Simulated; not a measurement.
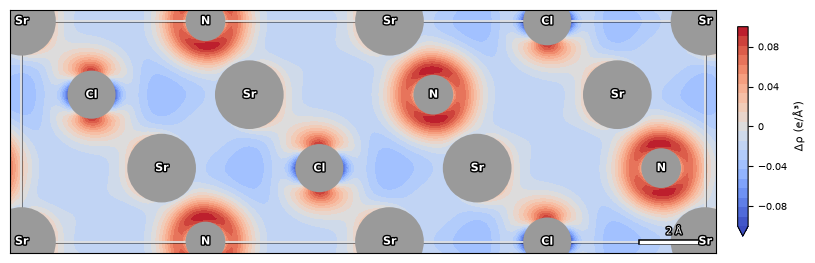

Sr2NCl. Density of the crystal less the densities of its Sr sublattice and of the rest (N and Cl), each computed alone with the atoms in place (the rest with spin, the Sr sublattice without): a map on the (110) plane of the conventional cell, with grey discs over the atomic cores. Cores are masked to 1.0 Å (Sr), 0.6 Å (N) and 0.7 Å (Cl).

Space group R-3m.

These are results of an electronic-structure code, DFT PBE, scalar-relativistic, plane waves, PAW, not measurements.

Core electrons are frozen (PAW), so the fields are smoothed inside the atomic spheres.

Which way does charge flow, and where does it go?

Over the whole cell, outside the masked cores, the largest gain, 0.1 e/Å³, lies 0.8 Å from a nitrogen nucleus, and the largest loss lies at the edge of the masked core of Cl.
About 0.5 e is rearranged for each Sr atom.
By Bader's partition Sr carries +1.39 e, so it gives electrons to the rest.

What is E(crystal) − E(Sr sublattice) − E(rest) for each Sr atom?

E(crystal) − E(Sr sublattice) − E(rest) is −6.5 eV for each Sr atom (negative: bound). The references are the frozen sublattices, not the elements, so this isn't a formation energy. A moment in a sublattice run without spin would make it less negative.

Time and hardware: 3 timed runs behind this (inputs of 2 to 4 atoms) took 36 to 43 s of wall time each, on one thread of Arm Neoverse V1. Launch command: `dft run input.yaml --threads 1 --pin off --max-ram 2560MiB --backend cpu --events-out ev --progress --plain --runs-dir out`. The hosts were shared, so the times are rough. The program was a development build.
